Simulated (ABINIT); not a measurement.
# A GW chain in ABINIT: MgO (P6_3/mmc), part 2 of 3

Aim: the G0W0 gap of MgO (P6_3/mmc) on LDA, step by step.

ABINIT 10.8.3; LDA and many-body steps on it, plane waves. Known limits of the many-body steps: not at the basis limit; coarse k mesh.

So far. Step 2 (Ground state): The gap is direct, at Γ.

### 3. Bands along the symmetry lines

Level of this step: DFT, LDA, plane waves, norm-conserving pseudopotentials (ABINIT).

The cheap functional maps the bands first; the places of the edges decide which points the dearer methods must see.

File run.abi:

```
acell 3*1.0 Angstrom
rprim 
  3.486377862706 0.000000000024 0.000000000000
  -1.743188931373 3.019291796283 0.000000000000
  0.000000000000 0.000000000000 4.178041220000
ntypat 2
znucl 12 8
natom 4
typat 1 1 2 2
xred 
  0.666666666667 0.333333333333 0.750000000000
  0.333333333333 0.666666666667 0.250000000000
  0.666666666667 0.333333333333 0.250000000000
  0.333333333333 0.666666666667 0.750000000000
pp_dirpath "pseudos"
pseudos "Mg.upf, O.upf"
ecut 38
iscf -2
irdden 1
kptopt 0
nkpt 75
kpt 
  0.00000000 0.00000000 0.00000000
  0.06250000 0.00000000 0.00000000
  0.12500000 0.00000000 0.00000000
  0.18750000 0.00000000 0.00000000
  0.25000000 0.00000000 0.00000000
  0.31250000 0.00000000 0.00000000
  0.37500000 0.00000000 0.00000000
  0.43750000 0.00000000 0.00000000
  0.50000000 0.00000000 0.00000000
  0.47916667 0.04166667 0.00000000
  0.45833333 0.08333333 0.00000000
  0.43750000 0.12500000 0.00000000
  0.41666666 0.16666666 0.00000000
  0.39583333 0.20833333 0.00000000
  0.37500000 0.25000000 0.00000000
  0.35416666 0.29166666 0.00000000
  0.33333333 0.33333333 0.00000000
  0.29166666 0.29166666 0.00000000
  0.25000000 0.25000000 0.00000000
  0.20833333 0.20833333 0.00000000
  0.16666666 0.16666666 0.00000000
  0.12500000 0.12500000 0.00000000
  0.08333333 0.08333333 0.00000000
  0.04166667 0.04166667 0.00000000
  0.00000000 0.00000000 0.00000000
  0.00000000 0.00000000 0.06250000
  0.00000000 0.00000000 0.12500000
  0.00000000 0.00000000 0.18750000
  0.00000000 0.00000000 0.25000000
  0.00000000 0.00000000 0.31250000
  0.00000000 0.00000000 0.37500000
  0.00000000 0.00000000 0.43750000
  0.00000000 0.00000000 0.50000000
  0.06250000 0.00000000 0.50000000
  0.12500000 0.00000000 0.50000000
  0.18750000 0.00000000 0.50000000
  0.25000000 0.00000000 0.50000000
  0.31250000 0.00000000 0.50000000
  0.37500000 0.00000000 0.50000000
  0.43750000 0.00000000 0.50000000
  0.50000000 0.00000000 0.50000000
  0.47916667 0.04166667 0.50000000
  0.45833333 0.08333333 0.50000000
  0.43750000 0.12500000 0.50000000
  0.41666666 0.16666666 0.50000000
  0.39583333 0.20833333 0.50000000
  0.37500000 0.25000000 0.50000000
  0.35416666 0.29166666 0.50000000
  0.33333333 0.33333333 0.50000000
  0.29166666 0.29166666 0.50000000
  0.25000000 0.25000000 0.50000000
  0.20833333 0.20833333 0.50000000
  0.16666666 0.16666666 0.50000000
  0.12500000 0.12500000 0.50000000
  0.08333333 0.08333333 0.50000000
  0.04166667 0.04166667 0.50000000
  0.00000000 0.00000000 0.50000000
  0.50000000 0.00000000 0.50000000
  0.50000000 0.00000000 0.43750000
  0.50000000 0.00000000 0.37500000
  0.50000000 0.00000000 0.31250000
  0.50000000 0.00000000 0.25000000
  0.50000000 0.00000000 0.18750000
  0.50000000 0.00000000 0.12500000
  0.50000000 0.00000000 0.06250000
  0.50000000 -0.00000000 0.00000000
  0.33333333 0.33333333 0.50000000
  0.33333333 0.33333333 0.43750000
  0.33333333 0.33333333 0.37500000
  0.33333333 0.33333333 0.31250000
  0.33333333 0.33333333 0.25000000
  0.33333333 0.33333333 0.18750000
  0.33333333 0.33333333 0.12500000
  0.33333333 0.33333333 0.06250000
  0.33333333 0.33333333 0.00000000
istwfk *1
nband 27
nbdbuf 6
tolwfr 1e-07
nstep 50
prtwf 0
prtvol 0
indata_prefix "in"
outdata_prefix "out"
tmpdata_prefix "tmp"
```

The run is started by

```sh
OMP_NUM_THREADS=1 mpirun -n 4 abinit run.abi > log
```

Numbers of over 12 decimals in the logs are rounded to 6 here.

Log:

```text
.Version 10.8.3 of ABINIT. v10.8.2 released Aug 2026.

 Symmetries : space group P6_3/m m c (#194); Bravais hP (primitive hexag.)
[... echo of the input left out ...]
== DATASET  1 ==================================================================
-   mpi_nproc: 4, omp_nthreads: 1 (-1 if OMP is not activated)

--- !DatasetInfo
iteration_state: {dtset: 1, }
dimensions: {natom: 4, nkpt: 75, mband: 27, nsppol: 1, nspinor: 1, nspden: 1, mpw: 3346, }
cutoff_energies: {ecut:  38.0, pawecutdg:  -1.0, }
electrons: {nelect:   3.20000000E+01, charge:   0.00000000E+00, occopt:   1.00000000E+00, tsmear:   1.00000000E-02, }

 Real(R)+Recip(G) space primitive vectors, cartesian coordinates (Bohr,Bohr^-1):
 R(1)=  6.5882993  0.0000000  0.0000000  G(1)=  0.1517842  0.0876327  0.0000000
 R(2)= -3.2941497  5.7056346  0.0000000  G(2)=  0.0000000  0.1752653  0.0000000
 R(3)=  0.0000000  0.0000000  7.8953536  G(3)=  0.0000000  0.0000000  0.1266568
 Unit cell volume ucvol=  2.9678973E+02 bohr^3
 Angles (23,13,12)=  9.00000000E+01  9.00000000E+01  1.20000000E+02 degrees

 getcut: wavevector=  0.0000  0.0000  0.0000  ngfft=  40  40  45
         ecut(hartree)=     38.000   => boxcut(ratio)=   2.00828

--- Pseudopotential description ------------------------------------------------
- Mg Generated using ONCVPSP code by D. R. Hamann
- 12.00000  10.00000  180309                  znucl, zion, pspdat
12 -1012 1 -1 1510                            pspcod,pspxc,lmax,lloc,mmax
     nproj     2     2     0
  pspatm : epsatm=    9.23542517
         --- l  ekb(1:nproj) -->
             0    2.239033   -0.828749
             1   -6.545315   -2.523783
 pspatm: atomic psp has been read  and splines computed

- O Generated using ONCVPSP code by D. R. Hamann
-  8.00000   6.00000  201201                  znucl, zion, pspdat
12 -1012 2 -1 926                             pspcod,pspxc,lmax,lloc,mmax
     nproj     2     2     1
  pspatm : epsatm=    6.27558587
         --- l  ekb(1:nproj) -->
             0    6.026028    0.816167
[...]
2   -1.033686
 pspatm: atomic psp has been read  and splines computed

--------------------------------------------------------------------------------

================================================================================
 prteigrs : about to open file out_EIG
 Non-SCF case, kpt    1 (  0.00000  0.00000  0.00000), residuals and eigenvalues=
  2.87E-08  2.84E-08  6.09E-08  5.86E-08  1.15E-08  4.36E-08  7.19E-08  6.93E-08
  2.42E-08  1.14E-08  1.88E-08  6.06E-08  4.70E-08  4.77E-08  7.73E-08  4.59E-08
  2.96E-08  6.63E-08  6.75E-08  5.69E-08  7.75E-09  1.84E-07  1.44E-06  2.10E-08
[...]
-2.5197E+00 -2.5192E+00 -1.3246E+00 -1.3239E+00 -1.3239E+00 -1.3228E+00
 -1.3228E+00 -1.3217E+00 -5.0254E-01 -4.4847E-01 -2.7259E-02  4.3499E-02
  4.3499E-02  7.8007E-02  7.8007E-02  1.0731E-01  2.3102E-01  4.4784E-01
[...]
Non-SCF case, kpt    3 (  0.12500  0.00000  0.00000), residuals and eigenvalues=
[...]
Non-SCF case, kpt   74 (  0.33333  0.33333  0.06250), residuals and eigenvalues=
[...]
Non-SCF case, kpt   75 (  0.33333  0.33333  0.00000), residuals and eigenvalues=
[...]
2.6307E-02  4.0203E-02  4.0203E-02  7.4633E-02  3.7030E-01  4.3417E-01
  4.9881E-01  4.9881E-01  5.9862E-01  6.2130E-01  6.2130E-01  6.8053E-01
[...]
--- !ResultsGS
iteration_state: {dtset: 1, }
comment   : Summary of ground state results
lattice_vectors:
- [  6.5882993,   0.0000000,   0.0000000, ]
- [ -3.2941497,   5.7056346,   0.0000000, ]
- [  0.0000000,   0.0000000,   7.8953536, ]
lattice_lengths: [   6.58830,    6.58830,    7.89535, ]
lattice_angles: [ 90.000,  90.000, 120.000, ] # degrees, (23, 13, 12)
lattice_volume:   2.9678973E+02
convergence: {deltae:  0.000E+00, res2:  0.000E+00, residm:  9.987E-08, diffor:  0.000E+00, }
etotal    :  -1.51822494E+02
entropy   :   0.00000000E+00
fermie    :   1.07305311E-01
cartesian_stress_tensor: null
pressure_GPa: null
xred      :
- [  6.6667E-01,   3.3333E-01,   7.5000E-01, Mg]
- [  3.3333E-01,   6.6667E-01,   2.5000E-01, Mg]
- [  6.6667E-01,   3.3333E-01,   2.5000E-01,  O]
- [  3.3333E-01,   6.6667E-01,   7.5000E-01,  O]
cartesian_forces: null
force_length_stats: {min: null, max: null, mean: null, }

 Integrated electronic density in atomic spheres:
 ------------------------------------------------
 Atom  Sphere_radius  Integrated_density
[...]
================================================================================

 ----iterations are completed or convergence reached----

 Mean square residual over all n,k,spin=   40.908E-09; max=  99.873E-09
 reduced coordinates (array xred) for    4 atoms
[...]
cartesian coordinates (angstrom) at end:
    1      1.743189     1.006431     3.133531
    2     -1.333e-11     2.012861     1.044510
    3      1.743189     1.006431     1.044510
    4     -1.333e-11     2.012861     3.133531
 length scales=  1.889726125908  1.889726125908  1.889726125908 bohr
              =  1.000000000000  1.000000000000  1.000000000000 angstroms
 prteigrs : about to open file out_EIG
 Eigenvalues (hartree) for nkpt=  75  k points:
 kpt#   1, nband= 27, wtk=  1.00000, kpt=  0.0000  0.0000  0.0000 (reduced coord)
[...]
kpt#   2, nband= 27, wtk=  1.00000, kpt=  0.0625  0.0000  0.0000 (reduced coord)
[...]
kpt#   3, nband= 27, wtk=  1.00000, kpt=  0.1250  0.0000  0.0000 (reduced coord)
[...]
kpt#  74, nband= 27, wtk=  1.00000, kpt=  0.3333  0.3333  0.0625 (reduced coord)
[...]
0.68519    0.83152    0.95441
 kpt#  75, nband= 27, wtk=  1.00000, kpt=  0.3333  0.3333  0.0000 (reduced coord)
[...]
-0.46504   -0.46504   -0.02734    0.02631    0.02631    0.04020    0.04020    0.07463
   0.37030    0.43417    0.49881    0.49881    0.59862    0.62130    0.62130    0.68053
   0.68053    0.83236    0.95298

== END DATASET(S) ==============================================================
================================================================================

 -outvars: echo values of variables after computation  --------
            nband          27
             nkpt          75
          spgroup         194
 [... the other variables as echoed above ...]

 Calculation completed.
```

Elapsed: 23 s, on 4 MPI ranks of Arm Neoverse V1, shared host; peak memory 0.35 GiB; 91 s of CPU time.

Numbers from this step:

```
gap                        : 3.366 eV
k of the valence top       : 0, 0, 0
k of the conduction bottom : 0, 0, 0
least direct gap           : 3.366 eV
```

The gap is 3.366 eV, as in the run before at this level.

The electronic bands at the labelled points (eV, zero at the top of the highest filled band):

```csv
point,band 13,band 14,band 15,band 16,band 17,band 18,band 19,band 20
Γ,-1.74,-0.80,-0.80,0.00,3.37,9.27,12.07,12.31
M,-2.35,-1.98,-1.31,-0.52,6.85,8.95,9.73,11.87
K,-2.20,-1.83,-1.83,-0.89,7.16,8.89,10.65,10.65
Γ,-1.74,-0.80,-0.80,0.00,3.37,9.27,12.07,12.31
A,-1.29,-1.29,-1.29,-1.29,6.36,6.36,12.67,12.67
L,-1.54,-1.54,-0.82,-0.82,7.18,7.18,11.78,11.78
H,-2.50,-2.50,-0.37,-0.37,8.01,8.01,10.72,10.72
A,-1.29,-1.29,-1.29,-1.29,6.36,6.36,12.67,12.67
jump to L,-1.54,-1.54,-0.82,-0.82,7.18,7.18,11.78,11.78
M,-2.35,-1.98,-1.31,-0.52,6.85,8.95,9.73,11.87
jump to H,-2.50,-2.50,-0.37,-0.37,8.01,8.01,10.72,10.72
K,-2.20,-1.83,-1.83,-0.89,7.16,8.89,10.65,10.65
```

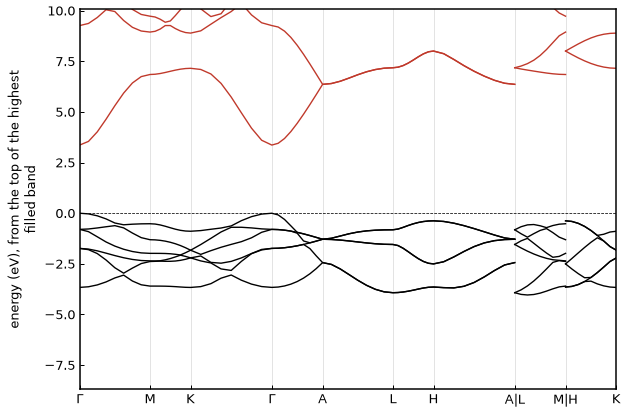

Electronic bands along the path; lines of filled and empty bands in two colours.

### 4. Empty states on the mesh, 3×3×4 mesh, 155 bands

The sums over transitions need many empty states on a uniform mesh; this step solves for them.

File run.abi:

```
acell 3*1.0 Angstrom
rprim 
  3.486377862706 0.000000000024 0.000000000000
  -1.743188931373 3.019291796283 0.000000000000
  0.000000000000 0.000000000000 4.178041220000
ntypat 2
znucl 12 8
natom 4
typat 1 1 2 2
xred 
  0.666666666667 0.333333333333 0.750000000000
  0.333333333333 0.666666666667 0.250000000000
  0.666666666667 0.333333333333 0.250000000000
  0.333333333333 0.666666666667 0.750000000000
pp_dirpath "pseudos"
pseudos "Mg.upf, O.upf"
ecut 38
ngkpt 3 3 4
nshiftk 1
shiftk 0 0 0
kptopt 1
chksymbreak 0
irdden 1
istwfk *1
nband 155
prtvol 0
optdriver 6
gwr_task "HDIAGO"
paral_kgb 0
occopt 1
indata_prefix "in"
outdata_prefix "out"
tmpdata_prefix "tmp"
```

Log:

```text
[banner, memory and clock lines left out]
.Version 10.8.3 of ABINIT. v10.8.2 released Aug 2026.

 Symmetries : space group P6_3/m m c (#194); Bravais hP (primitive hexag.)
[... echo of the input left out ...]
== DATASET  1 ==================================================================
-   mpi_nproc: 4, omp_nthreads: 1 (-1 if OMP is not activated)

--- !DatasetInfo
iteration_state: {dtset: 1, }
dimensions: {natom: 4, nkpt: 9, mband: 155, nsppol: 1, nspinor: 1, nspden: 1, mpw: 3333, }
cutoff_energies: {ecut:  38.0, pawecutdg:  -1.0, }
electrons: {nelect:   3.20000000E+01, charge:   0.00000000E+00, occopt:   1.00000000E+00, tsmear:   1.00000000E-02, }

.Using double precision arithmetic; gwpc =  8

- Reading GS density from: in_DEN

--- Pseudopotential description ------------------------------------------------
- Mg Generated using ONCVPSP code by D. R. Hamann
- 12.00000  10.00000  180309                  znucl, zion, pspdat
12 -1012 1 -1 1510                            pspcod,pspxc,lmax,lloc,mmax
     nproj     2     2     0
  pspatm : epsatm=    9.23542517
         --- l  ekb(1:nproj) -->
             0    2.239033   -0.828749
             1   -6.545315   -2.523783
 pspatm: atomic psp has been read  and splines computed

- O Generated using ONCVPSP code by D. R. Hamann
-  8.00000   6.00000  201201                  znucl, zion, pspdat
12 -1012 2 -1 926                             pspcod,pspxc,lmax,lloc,mmax
     nproj     2     2     1
  pspatm : epsatm=    6.27558587
         --- l  ekb(1:nproj) -->
             0    6.026028    0.816167
             1   -4.798959   -1.172522
             2   -1.033686
 pspatm: atomic psp has been read  and splines computed

   9.92704707E+02                                ecore*ucvol(ha*bohr**3)

 Total charge density [el/Bohr^3]
)     Maximum=    3.3719E+00  at reduced coord.    0.7000    0.3750    0.7111
)     Minimum=    3.3875E-03  at reduced coord.    0.0000    0.0000    0.0000
   Integrated=    3.2000E+01

 === KS gaps after direct diagonalization ===
 Direct band gap semiconductor
 Fundamental gap:     3.366 (eV)
   VBM:     2.920 (eV) at k: [ 0.0000E+00,  0.0000E+00,  0.0000E+00]
   CBM:     6.286 (eV) at k: [ 0.0000E+00,  0.0000E+00,  0.0000E+00]
 Direct gap:         3.366 (eV) at k: [ 0.0000E+00,  0.0000E+00,  0.0000E+00]

== END DATASET(S) ==============================================================

 -outvars: echo values of variables after computation  --------
           etotal      0.0000000000E+00
            nband         155
             nkpt           9
          spgroup         194
 [... the other variables as echoed above ...]

 Calculation completed.
```

Elapsed: 80 s, on 4 MPI ranks; peak memory 2.6 GiB; 5.3 min of CPU time.

This step gave:

- gap: 3.366 eV
- k of the valence top: 0, 0, 0
- k of the conduction bottom: 0, 0, 0
- least direct gap: 3.366 eV
- k points computed: 9
- lowest point of the top converged band, above the valence top: 108.0061 eV

On this mesh the gap is 3.366 eV.

### 5. Screening, 3×3×4 mesh, 147 bands, screening to 225.9 eV

The RPA dielectric matrix is built and inverted for each q.

This step: RPA screening on LDA, plane waves, norm-conserving pseudopotentials.

run.abi: that of step 4 with these lines changed.

```diff
@@ -22,10 +22,11 @@
 chksymbreak 0
-irdden 1
 istwfk *1
-nband 155
-prtvol 0
-optdriver 6
-gwr_task "HDIAGO"
-paral_kgb 0
 occopt 1
+irdwfk 1
+optdriver 3
+nband 147
+ecuteps 8.3
+inclvkb 2
+awtr 1
+symchi 1
 indata_prefix "in"
```

Log:

```text
.Version 10.8.3 of ABINIT. v10.8.2 released Aug 2026.

 Symmetries : space group P6_3/m m c (#194); Bravais hP (primitive hexag.)
[... echo of the input left out ...]
== DATASET  1 ==================================================================
-   mpi_nproc: 4, omp_nthreads: 1 (-1 if OMP is not activated)

--- !DatasetInfo
iteration_state: {dtset: 1, }
dimensions: {natom: 4, nkpt: 9, mband: 147, nsppol: 1, nspinor: 1, nspden: 1, mpw: 3333, }
cutoff_energies: {ecut:  38.0, pawecutdg:  -1.0, }
electrons: {nelect:   3.20000000E+01, charge:   0.00000000E+00, occopt:   1.00000000E+00, tsmear:   1.00000000E-02, }

 SCREENING: Calculation of the susceptibility and dielectric matrices

 Based on a program developped by R.W. Godby, V. Olevano, G. Onida, and L. Reining.
 Incorporated in ABINIT by V. Olevano, G.-M. Rignanese, and M. Torrent.
.Using double precision arithmetic ; gwpc =  8

[... cell and pseudopotentials left out ...]
--------------------------------------------------------------------------------

 ==== K-mesh for the wavefunctions ====
 Number of points in the irreducible wedge :     9
[... list of points left out ...]
 Together with 24 symmetry operations and time-reversal symmetry
 yields    36 points in the full Brillouin Zone.

 ==== Q-mesh for the screening function ====
 Number of points in the irreducible wedge :     9
[... list of points left out ...]
 Together with 24 symmetry operations and time-reversal symmetry
 yields    36 points in the full Brillouin Zone.

 setmesh: FFT mesh size selected  =    24x   24x   36
          total number of points  =        20736

 vcoul_init : cutoff-mode = AUXILIARY_FUNCTION
 q-points for optical limit:   1
     1)      0.000010    0.000020    0.000030

- screening: taking advantage of time-reversal symmetry
- Maximum band index for partially occupied states nbvw = 16
- Remaining bands to be divided among processors   nbcw = 131
- Number of bands treated by each node ~32

 Number of electrons calculated from density =   32.0000; Expected =   32.0000
 average of density, n =  0.107820
 r_s =    1.3034
 omega_plasma =   31.6742 [eV]

 calculating chi0 at frequencies [eV] :
  1    0.000000E+00    0.000000E+00
  2    0.000000E+00    3.167424E+01

--------------------------------------------------------------------------------
  q-point number  1        q = ( 0.000000, 0.000000, 0.000000) [r.l.u.]
--------------------------------------------------------------------------------
[... chi0 elements left out ...]
 For q-point:  0.000010 0.000020 0.000030
  dielectric constant =   2.9894
  dielectric constant without local fields =   3.2365

  Average fulfillment of the sum rule on Im[epsilon] for q-point    1 :     64.51  [%]
[... wings left out ...]
  q-point number  2        q = ( 0.333333, 0.000000, 0.000000) [r.l.u.]
--------------------------------------------------------------------------------
[... chi0 elements left out ...]
  Average fulfillment of the sum rule on Im[epsilon] for q-point    2 :     70.76  [%]

 [... 7 further q-points ...]
```

It took 57 s on 4 MPI ranks; peak memory 0.99 GiB.

This step gave:

| Property | Result |
| --- | --- |
| ε∞ with local fields, on this mesh, along the program's q direction | 2.989 |
| the same without local fields | 3.236 |
| plasma frequency | 31.67 eV |
| plane waves in the screening matrix | 341 |

Local fields lower ε∞ by 8 %. On a Γ-centred mesh this coarse the value itself is usually too large, while a short band sum pulls it down.

[end of part 2 of 3]

[Paths, hosts, dates, memory and timing lines, banners, echoed tables and standing remarks are left out of the program output.]

[Logs are printed without paths, hosts, clocks, repeated set-up lines and the standing remarks that a program may print on its own settings, such as how far it seeks lower states.]

[Runs of the session that timed out or met a known fault of the program may be left out.]

[Hosts, paths, dates, database ids (printed as entryN), source tags and the programs' standing remarks are cut or masked in the printed files.]

[G0W0 gaps are taken among the corrected bands and points alone; a level outside them can change the order at an edge.]

[Where the unnamed code stands beside ABINIT at settings called matched, ABINIT's density can come from a denser mesh and the files from another edition; pairs whose starting gaps differed by over 0.03 eV were left out, so agreement reads better than it is.]
